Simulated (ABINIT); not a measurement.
# Te2Mo (P6_3/mmc): G0W0 in ABINIT against the screening cutoff in the self-energy

Wanted: the cheapest screening cutoff in the self-energy that holds the gap of Te2Mo (P6_3/mmc).

Method: PBE and many-body steps on it, plane waves, in ABINIT 10.8.3.

### Step 1. The starting structure

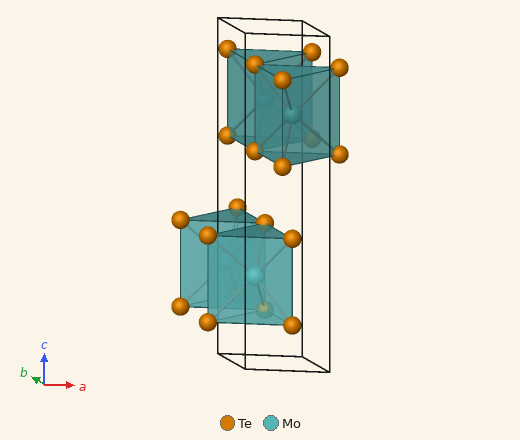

The cell as given, slightly off an axis (tellurium orange, molybdenum teal). 1×2×1 cells are drawn. Some periodic images of atoms are drawn too.

The cell and positions come from the Crystallography Open Database and are kept as given unless a step says otherwise. Spin-orbit coupling is left out unless a step names it.

### Step 2. Screening, 3×3×1 mesh, 386 bands, screening to 176.9 eV

This step: ABINIT 10.8.3; RPA screening on PBE, plane waves, norm-conserving pseudopotentials.

The RPA dielectric matrix is built and inverted for each q.

run.abi

```
acell 3*1.0 Angstrom
rprim 
  3.518200000003 -0.000000000001 0.000000000000
  -1.759100000001 3.046850575598 0.000000000000
  0.000000000000 0.000000000000 13.973600000000
ntypat 2
znucl 52 42
natom 6
typat 1 1 1 1 2 2
xred 
  0.333333333333 0.666666666667 0.621000000000
  0.666666666667 0.333333333333 0.121000000000
  0.333333333333 0.666666666667 0.879000000000
  0.666666666667 0.333333333333 0.379000000000
  0.333333333333 0.666666666667 0.250000000000
  0.666666666667 0.333333333333 0.750000000000
pp_dirpath "pseudos"
pseudos "Te.upf, Mo.upf"
ecut 36
ngkpt 3 3 1
nshiftk 1
shiftk 0 0 0
kptopt 1
chksymbreak 0
istwfk *1
occopt 1
irdwfk 1
optdriver 3
nband 386
ecuteps 6.5
inclvkb 2
awtr 1
symchi 1
indata_prefix "in"
outdata_prefix "out"
tmpdata_prefix "tmp"
```

Run with:

```console
> OMP_NUM_THREADS=1 mpirun -n 8 abinit run.abi > log
```

The program printed:

```text
.Version 10.8.3 of ABINIT. v10.8.2 released Aug 2026.

 Symmetries : space group P6_3/m m c (#194); Bravais hP (primitive hexag.)
[... echo of the input left out ...]
== DATASET  1 ==================================================================
-   mpi_nproc: 8, omp_nthreads: 1 (-1 if OMP is not activated)

--- !DatasetInfo
iteration_state: {dtset: 1, }
dimensions: {natom: 6, nkpt: 3, mband: 386, nsppol: 1, nspinor: 1, nspden: 1, mpw: 10515, }
cutoff_energies: {ecut:  36.0, pawecutdg:  -1.0, }
electrons: {nelect:   9.20000000E+01, charge:   0.00000000E+00, occopt:   1.00000000E+00, tsmear:   1.00000000E-02, }

 SCREENING: Calculation of the susceptibility and dielectric matrices

 Based on a program developped by R.W. Godby, V. Olevano, G. Onida, and L. Reining.
 Incorporated in ABINIT by V. Olevano, G.-M. Rignanese, and M. Torrent.
.Using double precision arithmetic ; gwpc =  8

[... cell and pseudopotentials left out ...]
--------------------------------------------------------------------------------

 ==== K-mesh for the wavefunctions ====
 Number of points in the irreducible wedge :     3
[... list of points left out ...]
 Together with 24 symmetry operations and time-reversal symmetry
 yields     9 points in the full Brillouin Zone.

 ==== Q-mesh for the screening function ====
 Number of points in the irreducible wedge :     3
[... list of points left out ...]
 Together with 24 symmetry operations and time-reversal symmetry
 yields     9 points in the full Brillouin Zone.

 setmesh: FFT mesh size selected  =    24x   24x  108
          total number of points  =        62208

 vcoul_init : cutoff-mode = AUXILIARY_FUNCTION
 q-points for optical limit:   1
     1)      0.000010    0.000020    0.000030

- screening: taking advantage of time-reversal symmetry
- Maximum band index for partially occupied states nbvw = 46
- Remaining bands to be divided among processors   nbcw = 340
- Number of bands treated by each node ~42

 Number of electrons calculated from density =   92.0000; Expected =   92.0000
 average of density, n =  0.091015
 r_s =    1.3791
 omega_plasma =   29.1012 [eV]

 calculating chi0 at frequencies [eV] :
  1    0.000000E+00    0.000000E+00
  2    0.000000E+00    2.910122E+01

--------------------------------------------------------------------------------
  q-point number  1        q = ( 0.000000, 0.000000, 0.000000) [r.l.u.]
--------------------------------------------------------------------------------
[... chi0 elements left out ...]
 For q-point:  0.000010 0.000020 0.000030
  dielectric constant =  20.2803
  dielectric constant without local fields =  23.1247

  Average fulfillment of the sum rule on Im[epsilon] for q-point    1 :    100.27  [%]
[... wings left out ...]
  q-point number  2        q = ( 0.333333, 0.000000, 0.000000) [r.l.u.]
--------------------------------------------------------------------------------
[... chi0 elements left out ...]
  Average fulfillment of the sum rule on Im[epsilon] for q-point    2 :     95.08  [%]

 [... 1 further q-points ...]
```

Elapsed: 4.4 min, on 8 MPI ranks of Intel Xeon Platinum 8488C (Sapphire Rapids), shared host; peak memory 3.8 GiB.

This step gave:

- ε∞ with local fields, on this mesh, along the program's q direction: 20.28
- the same without local fields: 23.12
- plasma frequency: 29.10 eV
- plane waves in the screening matrix: 811

Local fields lower ε∞ by 12 %. On a Γ-centred mesh this coarse the value itself is usually too large, while a short band sum pulls it down.

### Step 3. 0.7 Ha

This step: G0W0 on PBE, plane waves, norm-conserving pseudopotentials.

run.abi, as its differences from that of step 2:

```diff
@@ -27,8 +27,17 @@
 irdwfk 1
-optdriver 3
+optdriver 4
 nband 386
-ecuteps 6.5
-inclvkb 2
-awtr 1
-symchi 1
+gwcalctyp 0
+ecutsigx 36
+symsigma 1
+nkptgw 2
+kptgw 
+  0.0000000000 0.0000000000 0.0000000000
+  0.3333333333 0.3333333333 0.0000000000
+bdgw 
+  45 48
+  45 48
+ecuteps 0.7
+irdscr 1
+ppmodel 1
 indata_prefix "in"
```

The program printed:

```text
.Version 10.8.3 of ABINIT. v10.8.2 released Aug 2026.

 Symmetries : space group P6_3/m m c (#194); Bravais hP (primitive hexag.)
[... echo of the input left out ...]
== DATASET  1 ==================================================================
-   mpi_nproc: 8, omp_nthreads: 1 (-1 if OMP is not activated)

--- !DatasetInfo
iteration_state: {dtset: 1, }
dimensions: {natom: 6, nkpt: 3, mband: 386, nsppol: 1, nspinor: 1, nspden: 1, mpw: 10515, }
cutoff_energies: {ecut:  36.0, pawecutdg:  -1.0, }
electrons: {nelect:   9.20000000E+01, charge:   0.00000000E+00, occopt:   1.00000000E+00, tsmear:   1.00000000E-02, }

 SIGMA: Calculation of the GW corrections

 Based on a program developped by R.W. Godby, V. Olevano, G. Onida, and L. Reining.
 Incorporated in ABINIT by V. Olevano, G.-M. Rignanese, and M. Torrent.
.Using double precision arithmetic ; gwpc =  8

[... cell and pseudopotentials left out ...]
--------------------------------------------------------------------------------

 ==== K-mesh for the wavefunctions ====
 Number of points in the irreducible wedge :     3
[... list of points left out ...]
 Together with 24 symmetry operations and time-reversal symmetry
 yields     9 points in the full Brillouin Zone.

 ==== Q-mesh for screening function ====
 Number of points in the irreducible wedge :     3
[... list of points left out ...]
 Together with 24 symmetry operations and time-reversal symmetry
 yields     9 points in the full Brillouin Zone.

 vcoul_init : cutoff-mode = AUXILIARY_FUNCTION
 q-points for optical limit:   1
     1)      0.000010    0.000020    0.000030
 setmesh: FFT mesh size selected  =    32x   32x  144
          total number of points  =       147456

 Number of electrons calculated from density =   92.0000; Expected =   92.0000
 average of density, n =  0.091015
 r_s =    1.3791
 omega_plasma =   29.1012 [eV]

 === KS Band Gaps ===
  >>>> For spin  1
   Minimum direct gap =   1.0377 [eV], located at k-point      :   0.3333  0.3333  0.0000
   Fundamental gap    =   0.9565 [eV], Top of valence bands at :   0.0000  0.0000  0.0000
                                       Bottom of conduction at :   0.3333  0.3333  0.0000
 SIGMA fundamental parameters:
 PLASMON POLE MODEL  1
 number of plane-waves for SigmaX                10361
 number of plane-waves for SigmaC and W             27
 number of plane-waves for wavefunctions         10361
 number of bands                                   386
 number of independent spin polarizations            1
 number of spinorial components                      1
 number of k-points in IBZ                           3
 number of q-points in IBZ                           3
 number of symmetry operations                      24
 number of k-points in BZ                            9
 number of q-points in BZ                            9
 number of frequencies for dSigma/dE                 9
 frequency step for dSigma/dE [eV]                0.25
 number of omega for Sigma on real axis              0
 max omega for Sigma on real axis  [eV]           0.00
 zcut for avoiding poles [eV]                     0.10

 EPSILON^-1 parameters (SCR file):
 dimension of the eps^-1 matrix on file            811
 dimension of the eps^-1 matrix used                27
 number of plane-waves for wavefunctions         10361
 number of bands                                   386
 number of q-points in IBZ                           3
 number of frequencies                               2
 number of real frequencies                          1
 number of imag frequencies                          1

 matrix elements of self-energy operator (all in [eV])

 Perturbative Calculation

--- !SelfEnergy_ee
iteration_state: {dtset: 1, }
kpoint     : [   0.000,    0.000,    0.000, ]
spin       : 1
KS_gap     :    2.886
QP_gap     :    2.679
Delta_QP_KS:   -0.207
data: !SigmaeeData |
     Band     E0 <VxcDFT>   SigX SigC(E0)      Z dSigC/dE  Sig(E)    E-E0       E
       45   7.652 -12.579 -15.438   2.132   0.825  -0.212 -13.179  -0.600   7.052
       46   7.987 -15.979 -16.763   1.429   0.811  -0.233 -15.456   0.523   8.510
       47  10.873 -14.174 -10.765  -3.024   0.821  -0.218 -13.858   0.316  11.189
       48  10.873 -14.174 -10.765  -3.024   0.821  -0.218 -13.858   0.316  11.189

--- !SelfEnergy_ee
iteration_state: {dtset: 1, }
kpoint     : [   0.333,    0.333,    0.000, ]
spin       : 1
KS_gap     :    1.038
QP_gap     :    1.591
Delta_QP_KS:    0.553
data: !SigmaeeData |
     Band     E0 <VxcDFT>   SigX SigC(E0)      Z dSigC/dE  Sig(E)    E-E0       E
       45   7.669 -15.398 -16.611   1.882   0.809  -0.237 -14.857   0.541   8.210
       46   7.906 -16.094 -17.248   1.877   0.809  -0.235 -15.509   0.584   8.490
       47   8.943 -16.955 -12.267  -3.277   0.806  -0.241 -15.817   1.137  10.081
       48   8.943 -16.955 -12.267  -3.277   0.806  -0.241 -15.817   1.137  10.081

== END DATASET(S) ==============================================================
================================================================================

 -outvars: echo values of variables after computation  --------
           etotal      0.0000000000E+00
            nband         386
             nkpt           3
          spgroup         194
 [... the other variables as echoed above ...]

 Calculation completed.
```

Wall time 13 s (8 MPI ranks); peak memory 1.7 GiB.

This step gave:

| Quantity | Value |
| --- | --- |
| G0W0 gap on the points computed | 1.571 eV |
| starting gap on the mesh | 0.9565 eV |
| k of the valence top | 0, 0, 0 |
| k of the conduction bottom | 0.3333, 0.3333, 0 |
| Z at the valence top | 0.811 |
| Z at the conduction bottom | 0.806 |
| least direct G0W0 gap on the computed points | 1.591 eV |

### Step 4. 1.3 Ha

run.abi, as its differences from that of step 3:

```diff
@@ -39,3 +39,3 @@
   45 48
-ecuteps 0.7
+ecuteps 1.3
 irdscr 1
```

The program printed:

```text
.Version 10.8.3 of ABINIT. v10.8.2 released Aug 2026.

 Symmetries : space group P6_3/m m c (#194); Bravais hP (primitive hexag.)
[... echo of the input left out ...]
== DATASET  1 ==================================================================
-   mpi_nproc: 8, omp_nthreads: 1 (-1 if OMP is not activated)

--- !DatasetInfo
iteration_state: {dtset: 1, }
dimensions: {natom: 6, nkpt: 3, mband: 386, nsppol: 1, nspinor: 1, nspden: 1, mpw: 10515, }
cutoff_energies: {ecut:  36.0, pawecutdg:  -1.0, }
electrons: {nelect:   9.20000000E+01, charge:   0.00000000E+00, occopt:   1.00000000E+00, tsmear:   1.00000000E-02, }

 SIGMA: Calculation of the GW corrections

 Based on a program developped by R.W. Godby, V. Olevano, G. Onida, and L. Reining.
 Incorporated in ABINIT by V. Olevano, G.-M. Rignanese, and M. Torrent.
.Using double precision arithmetic ; gwpc =  8

[... cell and pseudopotentials left out ...]
--------------------------------------------------------------------------------

 ==== K-mesh for the wavefunctions ====
 Number of points in the irreducible wedge :     3
[... list of points left out ...]
 Together with 24 symmetry operations and time-reversal symmetry
 yields     9 points in the full Brillouin Zone.

 ==== Q-mesh for screening function ====
 Number of points in the irreducible wedge :     3
[... list of points left out ...]
 Together with 24 symmetry operations and time-reversal symmetry
 yields     9 points in the full Brillouin Zone.

 vcoul_init : cutoff-mode = AUXILIARY_FUNCTION
 q-points for optical limit:   1
     1)      0.000010    0.000020    0.000030
 setmesh: FFT mesh size selected  =    32x   32x  144
          total number of points  =       147456

 Number of electrons calculated from density =   92.0000; Expected =   92.0000
[...]
number of omega for Sigma on real axis              0
 max omega for Sigma on real axis  [eV]           0.00
 zcut for avoiding poles [eV]                     0.10

 EPSILON^-1 parameters (SCR file):
 dimension of the eps^-1 matrix on file            811
 dimension of the eps^-1 matrix used                67
 number of plane-waves for wavefunctions         10361
 number of bands                                   386
 number of q-points in IBZ                           3
 number of frequencies                               2
 number of real frequencies                          1
 number of imag frequencies                          1

 matrix elements of self-energy operator (all in [eV])

 Perturbative Calculation

--- !SelfEnergy_ee
iteration_state: {dtset: 1, }
kpoint     : [   0.000,    0.000,    0.000, ]
spin       : 1
KS_gap     :    2.886
QP_gap     :    2.710
Delta_QP_KS:   -0.176
data: !SigmaeeData |
     Band     E0 <VxcDFT>   SigX SigC(E0)      Z dSigC/dE  Sig(E)    E-E0       E
       45   7.652 -12.579 -15.438   2.005   0.808  -0.238 -13.269  -0.690   6.962
       46   7.987 -15.979 -16.763   1.011   0.787  -0.270 -15.800   0.179   8.166
       47  10.873 -14.174 -10.765  -3.405   0.802  -0.247 -14.171   0.003  10.876
[...]
--- !SelfEnergy_ee
iteration_state: {dtset: 1, }
kpoint     : [   0.333,    0.333,    0.000, ]
spin       : 1
KS_gap     :    1.038
QP_gap     :    1.484
Delta_QP_KS:    0.446
data: !SigmaeeData |
     Band     E0 <VxcDFT>   SigX SigC(E0)      Z dSigC/dE  Sig(E)    E-E0       E
[...]
47   8.943 -16.955 -12.267  -3.823   0.780  -0.282 -16.280   0.675   9.618
       48   8.943 -16.955 -12.267  -3.823   0.780  -0.282 -16.280   0.675   9.618

== END DATASET(S) ==============================================================
================================================================================

 -outvars: echo values of variables after computation  --------
           etotal      0.0000000000E+00
            nband         386
             nkpt           3
          spgroup         194
 [... the other variables as echoed above ...]

 Calculation completed.
```

The job ended after 10 s (8 MPI ranks; peak memory 1.7 GiB; 76 s of CPU time).

Numbers from this step:

```
G0W0 gap on the points computed              : 1.452 eV
starting gap on the mesh                     : 0.9565 eV
k of the valence top                         : 0, 0, 0
k of the conduction bottom                   : 0.3333, 0.3333, 0
Z at the valence top                         : 0.787
Z at the conduction bottom                   : 0.78
least direct G0W0 gap on the computed points : 1.484 eV
```

### Step 5. 2.3 Ha

The self-energy is evaluated for the states that the input lists, and the levels follow from it, in one-shot runs by the linearised quasiparticle equation.

run.abi, as its differences from that of step 4:

```diff
@@ -39,3 +39,3 @@
   45 48
-ecuteps 1.3
+ecuteps 2.3
 irdscr 1
```

The program printed:

```text
.Version 10.8.3 of ABINIT. v10.8.2 released Aug 2026.

 Symmetries : space group P6_3/m m c (#194); Bravais hP (primitive hexag.)
[... echo of the input left out ...]
== DATASET  1 ==================================================================
-   mpi_nproc: 8, omp_nthreads: 1 (-1 if OMP is not activated)

--- !DatasetInfo
iteration_state: {dtset: 1, }
dimensions: {natom: 6, nkpt: 3, mband: 386, nsppol: 1, nspinor: 1, nspden: 1, mpw: 10515, }
cutoff_energies: {ecut:  36.0, pawecutdg:  -1.0, }
[...]
Band     E0 <VxcDFT>   SigX SigC(E0)      Z dSigC/dE  Sig(E)    E-E0       E
[...]
47   8.943 -16.955 -12.267  -4.103   0.771  -0.297 -16.504   0.451   9.395
       48   8.943 -16.955 -12.267  -4.103   0.771  -0.297 -16.504   0.451   9.395

== END DATASET(S) ==============================================================
================================================================================

 -outvars: echo values of variables after computation  --------
           etotal      0.0000000000E+00
            nband         386
             nkpt           3
          spgroup         194
 [... the other variables as echoed above ...]

 Calculation completed.
```

Run time: 11 s. Hardware: 8 MPI ranks; peak memory 1.5 GiB; 83 s of CPU time.

Numbers from this step:

* G0W0 gap on the points computed: 1.444 eV
* starting gap on the mesh: 0.9565 eV
* k of the valence top: 0, 0, 0
* k of the conduction bottom: 0.3333, 0.3333, 0
* least direct G0W0 gap on the computed points: 1.475 eV

The gap on the mesh goes from 0.96 eV to 1.44 eV, a correction of +0.49 eV.

### Step 6. 3.2 Ha

run.abi, as its differences from that of step 5:

```diff
@@ -39,3 +39,3 @@
   45 48
-ecuteps 2.3
+ecuteps 3.2
 irdscr 1
```

The program printed:

```text
.Version 10.8.3 of ABINIT. v10.8.2 released Aug 2026.

 Symmetries : space group P6_3/m m c (#194); Bravais hP (primitive hexag.)
[... echo of the input left out ...]
== DATASET  1 ==================================================================
-   mpi_nproc: 8, omp_nthreads: 1 (-1 if OMP is not activated)

--- !DatasetInfo
iteration_state: {dtset: 1, }
dimensions: {natom: 6, nkpt: 3, mband: 386, nsppol: 1, nspinor: 1, nspden: 1, mpw: 10515, }
cutoff_energies: {ecut:  36.0, pawecutdg:  -1.0, }
[...]
Band     E0 <VxcDFT>   SigX SigC(E0)      Z dSigC/dE  Sig(E)    E-E0       E
[...]
47   8.943 -16.955 -12.267  -4.192   0.767  -0.304 -16.575   0.380   9.323
       48   8.943 -16.955 -12.267  -4.192   0.767  -0.304 -16.575   0.380   9.323

== END DATASET(S) ==============================================================
================================================================================

 -outvars: echo values of variables after computation  --------
           etotal      0.0000000000E+00
            nband         386
             nkpt           3
          spgroup         194
 [... the other variables as echoed above ...]

 Calculation completed.
```

Run time: 15 s. Hardware: 8 MPI ranks; peak memory 2.2 GiB.

Numbers from this step:

```yaml
g0w0_gap_on_the_points_computed: 1.476 eV
starting_gap_on_the_mesh: 0.9565 eV
k_of_the_valence_top: 0.3333, 0.3333, 0
k_of_the_conduction_bottom: 0.3333, 0.3333, 0
least_direct_g0w0_gap_on_the_computed_points: 1.476 eV
```

Against the run before, the gap moves by +0.032 eV.

(Continued in part 2 of 2.)

[Paths, hosts, dates, memory and timing lines, banners, echoed tables and standing remarks are left out of the program output.]

[Logs are printed without paths, hosts, clocks, repeated set-up lines and the standing remarks that a program may print on its own settings, such as how far it seeks lower states.]

[Runs of the session that timed out or met a known fault of the program may be left out.]

[Hosts, paths, dates, database ids (printed as entryN), source tags and the programs' standing remarks are cut or masked in the printed files.]

[G0W0 gaps are taken among the corrected bands and points alone; a level outside them can change the order at an edge.]

[Where the unnamed code stands beside ABINIT at settings called matched, ABINIT's density can come from a denser mesh and the files from another edition; pairs whose starting gaps differed by over 0.03 eV were left out, so agreement reads better than it is.]
